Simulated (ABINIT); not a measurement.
## Run report: KI, dielectric calculation (part 1 of 2)

The run: dielectric calculation of KI (Fm-3m, 2 atoms in the cell). Method and program: Kohn-Sham DFT of a periodic cell, PBE, PseudoDojo NC SR PBE v0.4.1 standard, no spin polarisation (ABINIT 10.8.3).

The structure derives from an entry of the Crystallography Open Database.

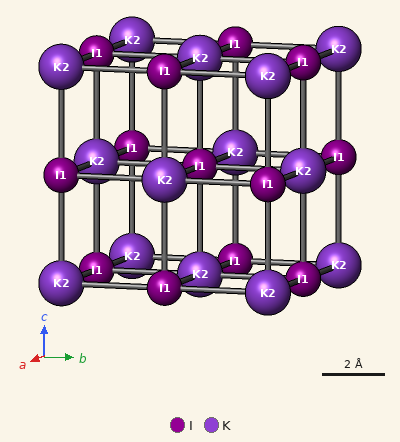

*The input geometry (ball-and-stick view of the cell 4 times as large as that of the calculation, set on its symmetry axes, seen slightly off an axis; atoms are numbered from 1 in the order of the input). An atom can appear more than once, as a periodic image.*

Input:
```
ndtset 3

pp_dirpath "./"
pseudos "I.upf, K.upf"

acell 4.9960983178 4.9960983178 4.9960983178 Angstrom
rprim
     0.0000000000     0.7071067812     0.7071067812
     0.7071067812     0.0000000000     0.7071067812
     0.7071067812     0.7071067812     0.0000000000
ntypat 2
znucl 53 19
natom 2
typat 1 2
xred
            1/2            1/2            1/2
            0.0            0.0            0.0

ecut 761.918815 eV

ngkpt 4 4 4
nshiftk 4
shiftk
     0.5000000000     0.5000000000     0.5000000000
     0.5000000000     0.0000000000     0.0000000000
     0.0000000000     0.5000000000     0.0000000000
     0.0000000000     0.0000000000     0.5000000000

ixc 11

nband 8
occopt 1

nstep 80
diemac 6.0

prteig 0
prtebands 0
prtwf 0
prtden 0
prtpot 0

kptopt1 1
tolvrs1 1.0e-15
prtwf1 1

iscf2 -3
rfelfd2 2
rfdir2 1 1 1
getwfk2 1
kptopt2 2
nqpt2 1
qpt2 0.0 0.0 0.0
tolwfr2 1.0e-18
prtwf2 1

rfelfd3 3
rfdir3 1 1 1
getwfk3 1
getddk3 2
kptopt3 2
nqpt3 1
qpt3 0.0 0.0 0.0
tolvrs3 1.0e-9
```

File mrgddb.in:
```
merged_DDB
KI
2
runo_DS1_DDB
runo_DS3_DDB
```

File anaddb.abi:
```
ddb_filepath "merged_DDB"
output_file "anaddb.abo"
outdata_prefix "ana"
asr 1
chneut 1
dipdip 1
dieflag 2
enunit 0
```

Launch command:
```bash
mpirun --bind-to none -np 4 abinit run.abi > log 2>&1
mrgddb < mrgddb.in > mrgddb.log 2>&1
anaddb anaddb.abi > anaddb.log 2>&1
```

Log:
```
.Version 10.8.3 of ABINIT
 DATASET    1 : space group Fm -3 m (#225); Bravais cF (face-center cubic)
================================================================================
 Values of the parameters that define the memory need for DATASET  1.
     intxc =       0    ionmov =       0      iscf =       7    lmnmax =       6
     lnmax =       6     mgfft =      48  mpssoang =       3    mqgrid =    3001
     natom =       2  nloc_mem =       1    nspden =       1   nspinor =       1
    nsppol =       1      nsym =      48    n1xccc =    2501    ntypat =       2
    occopt =       1   xclevel =       2
       mpw =        4218          nfft =      110592          nkpt =          10
================================================================================
================================================================================

 DATASET    2 : space group Fm -3 m (#225); Bravais cF (face-center cubic)
================================================================================
 Values of the parameters that define the memory need for DATASET  2 (RF).
     intxc =       0      iscf =      -3    lmnmax =       6     lnmax =       6
     mgfft =      48  mpssoang =       3    mqgrid =    3001     natom =       2
  nloc_mem =       1    nspden =       1   nspinor =       1    nsppol =       1
      nsym =      48    n1xccc =    2501    ntypat =       2    occopt =       1
   xclevel =       2
      nfft =      110592          nkpt =         128
================================================================================
================================================================================

 DATASET    3 : space group Fm -3 m (#225); Bravais cF (face-center cubic)
================================================================================
 Values of the parameters that define the memory need for DATASET  3 (RF).
     intxc =       0      iscf =       7    lmnmax =       6     lnmax =       6
     mgfft =      48  mpssoang =       3    mqgrid =    3001     natom =       2
  nloc_mem =       1    nspden =       1   nspinor =       1    nsppol =       1
      nsym =      48    n1xccc =    2501    ntypat =       2    occopt =       1
   xclevel =       2
      nfft =      110592          nkpt =         128
================================================================================
================================================================================

--------------------------------------------------------------------------------
------------- Echo of variables that govern the present computation ------------
--------------------------------------------------------------------------------
 -outvars: echo values of preprocessed input variables --------
            acell      9.4412575188E+00  9.4412575188E+00  9.4412575188E+00 Bohr
              amu      1.26904470E+02  3.90983000E+01
           diemac      6.00000000E+00
             ecut      2.80000000E+01 Hartree
           getddk1          0
           getddk2          0
           getddk3          2
           getwfk1          0
           getwfk2          1
           getwfk3          1
             iscf1          7
             iscf2         -3
             iscf3          7
              ixc          11
           jdtset        1    2    3
                       outvar_i_n : Printing only first  50 k-points.
           kptopt1          1
           kptopt2          2
           kptopt3          2
         kptrlatt        4   -4    4     -4    4    4     -4   -4    4
          kptrlen      5.34078177E+01
            natom           2
            nband1          8
            nband2          8
            nband3          8
           ndtset           3
            ngfft          48      48      48
             nkpt1         10
             nkpt2        128
             nkpt3        128
             nqpt1          0
             nqpt2          1
             nqpt3          1
            nstep          80
             nsym          48
           ntypat           2
        optdriver1          0
        optdriver2          1
        optdriver3          1
           prtden           0
        prtebands           0
           prteig           0
            prtwf1          1
            prtwf2          1
            prtwf3          0
           rfelfd1          0
           rfelfd2          2
           rfelfd3          3
            rprim      0.0000000000E+00  7.0710678120E-01  7.0710678120E-01
                       7.0710678120E-01  0.0000000000E+00  7.0710678120E-01
                       7.0710678120E-01  7.0710678120E-01  0.0000000000E+00
           shiftk      5.00000000E-01  5.00000000E-01  5.00000000E-01
          spgroup         225
           tolvrs1     1.00000000E-15
           tolvrs2     0.00000000E+00
           tolvrs3     1.00000000E-09
           tolwfr1     0.00000000E+00
           tolwfr2     1.00000000E-18
           tolwfr3     0.00000000E+00
            typat      1  2
                       outvars : Printing only first  50 k-points.
           xangst      3.5327750001E+00  3.5327750001E+00  3.5327750001E+00
                       0.0000000000E+00  0.0000000000E+00  0.0000000000E+00
            xcart      6.6759772146E+00  6.6759772146E+00  6.6759772146E+00
                       0.0000000000E+00  0.0000000000E+00  0.0000000000E+00
             xred      5.0000000000E-01  5.0000000000E-01  5.0000000000E-01
                       0.0000000000E+00  0.0000000000E+00  0.0000000000E+00
            znucl       53.00000   19.00000

================================================================================

 chkinp: Checking input parameters for consistency, jdtset=   1.

 chkinp: Checking input parameters for consistency, jdtset=   2.

 chkinp: Checking input parameters for consistency, jdtset=   3.

================================================================================
== DATASET  1 ==================================================================

--- !DatasetInfo
iteration_state: {dtset: 1, }
dimensions: {natom: 2, nkpt: 10, mband: 8, nsppol: 1, nspinor: 1, nspden: 1, mpw: 4218, }
cutoff_energies: {ecut:  28.0, pawecutdg:  -1.0, }
electrons: {nelect:   1.60000000E+01, charge:   0.00000000E+00, occopt:   1.00000000E+00, tsmear:   1.00000000E-02, }
meta: {optdriver: 0, ionmov: 0, optcell: 0, iscf: 7, paral_kgb: 0, }
...

 Exchange-correlation functional for the present dataset will be:
  GGA: Perdew-Burke-Ernzerhof functional - ixc=11
  J.P.Perdew, K.Burke, M.Ernzerhof, PRL 77, 3865 (1996)

 Real(R)+Recip(G) space primitive vectors, cartesian coordinates (Bohr,Bohr^-1):
 R(1)=  0.0000000  6.6759772  6.6759772  G(1)= -0.0748954  0.0748954  0.0748954
 R(2)=  6.6759772  0.0000000  6.6759772  G(2)=  0.0748954 -0.0748954  0.0748954
 R(3)=  6.6759772  6.6759772  0.0000000  G(3)=  0.0748954  0.0748954 -0.0748954
 Unit cell volume ucvol=  5.9507887E+02 bohr^3
 Angles (23,13,12)=  6.00000000E+01  6.00000000E+01  6.00000000E+01 degrees

 getcut: wavevector=  0.0000  0.0000  0.0000  ngfft=  48  48  48
         ecut(hartree)=     28.000   => boxcut(ratio)=   2.13436

--- Pseudopotential description ------------------------------------------------
- pspini: atom type   1  psp file is ./I.upf
  53.00000   7.00000  171031                  znucl, zion, pspdat
12 -101130 2 -1 1196                          pspcod,pspxc,lmax,lloc,mmax
     nproj     2     2     2

- pspini: atom type   2  psp file is ./K.upf
  19.00000   9.00000  171031                  znucl, zion, pspdat
12 -101130 2 -1 2222                          pspcod,pspxc,lmax,lloc,mmax
     nproj     2     2     2

   4.41515282E+02                                ecore*ucvol(ha*bohr**3)
--------------------------------------------------------------------------------

================================================================================

--- !BeginCycle
iteration_state: {dtset: 1, }
solver: {iscf: 7, nstep: 80, nline: 4, wfoptalg: 0, }
tolerances: {tolvrs: 1.00E-15, }
...

     iter   Etot(hartree)      deltaE(h)  residm     vres2
 ETOT  1  -43.084516189442    -4.308E+01 2.224E-02 5.652E+01
 ETOT  2  -43.101443199391    -1.693E-02 2.257E-05 2.828E+00
 ETOT  3  -43.101600963408    -1.578E-04 4.952E-07 2.960E-01
 ETOT  4  -43.101605975184    -5.012E-06 6.311E-08 2.424E-02
 ETOT  5  -43.101606588601    -6.134E-07 2.387E-08 4.572E-04
 ETOT  6  -43.101606658449    -6.985E-08 1.120E-09 2.875E-05
 ETOT  7  -43.101606659976    -1.528E-09 4.480E-11 6.182E-07
 ETOT  8  -43.101606660009    -3.270E-11 7.800E-13 1.090E-08
 ETOT  9  -43.101606660011    -1.890E-12 5.529E-14 5.994E-10
 ETOT 10  -43.101606660012    -1.002E-12 1.076E-15 4.347E-11
 ETOT 11  -43.101606660010     2.132E-12 1.321E-16 4.229E-13
 ETOT 12  -43.101606660011    -1.251E-12 1.539E-18 3.904E-14
 ETOT 13  -43.101606660013    -1.535E-12 1.019E-19 1.639E-15
 ETOT 14  -43.101606660012     5.969E-13 5.306E-21 6.353E-18

 At SCF step   14       vres2   =  6.35E-18 < tolvrs=  1.00E-15 =>converged.

 Cartesian components of stress tensor (hartree/bohr^3)
  sigma(1 1)= -6.56091154E-06  sigma(3 2)=  0.00000000E+00
  sigma(2 2)= -6.56091154E-06  sigma(3 1)=  0.00000000E+00
  sigma(3 3)= -6.56091154E-06  sigma(2 1)=  0.00000000E+00

--- !ResultsGS
iteration_state: {dtset: 1, }
comment   : Summary of ground state results
lattice_vectors:
- [  0.0000000,   6.6759772,   6.6759772, ]
- [  6.6759772,   0.0000000,   6.6759772, ]
- [  6.6759772,   6.6759772,   0.0000000, ]
lattice_lengths: [   9.44126,    9.44126,    9.44126, ]
lattice_angles: [ 60.000,  60.000,  60.000, ] # degrees, (23, 13, 12)
lattice_volume:   5.9507887E+02
convergence: {deltae:  5.969E-13, res2:  6.353E-18, residm:  5.306E-21, diffor: null, }
etotal    :  -4.31016067E+01
entropy   :   0.00000000E+00
fermie    :   2.39984555E-03
cartesian_stress_tensor: # hartree/bohr^3
- [ -6.56091154E-06,   0.00000000E+00,   0.00000000E+00, ]
- [  0.00000000E+00,  -6.56091154E-06,   0.00000000E+00, ]
- [  0.00000000E+00,   0.00000000E+00,  -6.56091154E-06, ]
pressure_GPa:   1.9303E-01
xred      :
- [  5.0000E-01,   5.0000E-01,   5.0000E-01,  I]
- [  0.0000E+00,   0.0000E+00,   0.0000E+00,  K]
cartesian_forces: # hartree/bohr
- [ -0.00000000E+00,  -0.00000000E+00,  -0.00000000E+00, ]
- [ -0.00000000E+00,  -0.00000000E+00,  -0.00000000E+00, ]
force_length_stats: {min:   0.00000000E+00, max:   0.00000000E+00, mean:   0.00000000E+00, }
...

 Integrated electronic density in atomic spheres:
 ------------------------------------------------
 Atom  Sphere_radius  Integrated_density
    1        2.00000          2.93099763
    2        2.00000          6.95551642
================================================================================

 ----iterations are completed or convergence reached----

 Mean square residual over all n,k,spin=   13.302E-22; max=  53.055E-22
 reduced coordinates (array xred) for    2 atoms
       0.500000000000      0.500000000000      0.500000000000
       0.000000000000      0.000000000000      0.000000000000
 rms dE/dt=  0.0000E+00; max dE/dt=  0.0000E+00; dE/dt below (all hartree)
    1       0.000000000000      0.000000000000      0.000000000000
    2       0.000000000000      0.000000000000      0.000000000000

 cartesian coordinates (angstrom) at end:
    1      3.53277500005829     3.53277500005829     3.53277500005829
    2      0.00000000000000     0.00000000000000     0.00000000000000

 cartesian forces (hartree/bohr) at end:
    1     -0.00000000000000    -0.00000000000000    -0.00000000000000
    2     -0.00000000000000    -0.00000000000000    -0.00000000000000
 frms,max,avg= 0.0000000E+00 0.0000000E+00   0.000E+00  0.000E+00  0.000E+00 h/b

 cartesian forces (eV/Angstrom) at end:
    1     -0.00000000000000    -0.00000000000000    -0.00000000000000
    2     -0.00000000000000    -0.00000000000000    -0.00000000000000
 frms,max,avg= 0.0000000E+00 0.0000000E+00   0.000E+00  0.000E+00  0.000E+00 e/A
 length scales=  9.441257518751  9.441257518751  9.441257518751 bohr
              =  4.996098317800  4.996098317800  4.996098317800 angstroms
 Fermi (or HOMO) energy (hartree) =   0.00240   Average Vxc (hartree)=  -0.26576
 Eigenvalues (hartree) for nkpt=  10  k points:
 kpt#   1, nband=  8, wtk=  0.09375, kpt= -0.1250 -0.2500  0.0000 (reduced coord)
  -1.04292   -0.43841   -0.43636   -0.43630   -0.37719   -0.02017   -0.00217   -0.00146
 prteigrs : prtvol=0 or 1, do not print more k-points.

--- !EnergyTerms
iteration_state     : {dtset: 1, }
comment             : Components of total free energy in Hartree
kinetic             :  1.34639258719582E+01
hartree             :  9.56359490442332E+00
xc                  : -1.04105645746661E+01
Ewald energy        : -2.74618377788107E+01
psp_core            :  7.41944137836782E-01
local_psp           : -3.51474697146256E+01
non_local_psp       :  6.14880049387203E+00
total_energy        : -4.31016066600121E+01
total_energy_eV     : -1.17285446664794E+03
band_energy         : -5.55977647208704E+00
...

 Cartesian components of stress tensor (hartree/bohr^3)
  sigma(1 1)= -6.56091154E-06  sigma(3 2)=  0.00000000E+00
  sigma(2 2)= -6.56091154E-06  sigma(3 1)=  0.00000000E+00
  sigma(3 3)= -6.56091154E-06  sigma(2 1)=  0.00000000E+00

-Cartesian components of stress tensor (GPa)         [Pressure=  1.9303E-01 GPa]
- sigma(1 1)= -1.93028682E-01  sigma(3 2)=  0.00000000E+00
- sigma(2 2)= -1.93028682E-01  sigma(3 1)=  0.00000000E+00
- sigma(3 3)= -1.93028682E-01  sigma(2 1)=  0.00000000E+00

================================================================================
== DATASET  2 ==================================================================

--- !DatasetInfo
iteration_state: {dtset: 2, }
dimensions: {natom: 2, nkpt: 128, mband: 8, nsppol: 1, nspinor: 1, nspden: 1, mpw: 4218, }
cutoff_energies: {ecut:  28.0, pawecutdg:  -1.0, }
electrons: {nelect:   1.60000000E+01, charge:   0.00000000E+00, occopt:   1.00000000E+00, tsmear:   1.00000000E-02, }
meta: {optdriver: 1, rfelfd: 2, }
...

 mkfilename : getwfk/=0, take file _WFK from output of DATASET   1.

 Exchange-correlation functional for the present dataset will be:
  GGA: Perdew-Burke-Ernzerhof functional - ixc=11
  J.P.Perdew, K.Burke, M.Ernzerhof, PRL 77, 3865 (1996)

 Real(R)+Recip(G) space primitive vectors, cartesian coordinates (Bohr,Bohr^-1):
 R(1)=  0.0000000  6.6759772  6.6759772  G(1)= -0.0748954  0.0748954  0.0748954
 R(2)=  6.6759772  0.0000000  6.6759772  G(2)=  0.0748954 -0.0748954  0.0748954
 R(3)=  6.6759772  6.6759772  0.0000000  G(3)=  0.0748954  0.0748954 -0.0748954
 Unit cell volume ucvol=  5.9507887E+02 bohr^3
 Angles (23,13,12)=  6.00000000E+01  6.00000000E+01  6.00000000E+01 degrees
 setup1 : take into account q-point for computing boxcut.

 getcut: wavevector=  0.0000  0.0000  0.0000  ngfft=  48  48  48
         ecut(hartree)=     28.000   => boxcut(ratio)=   2.13436
```
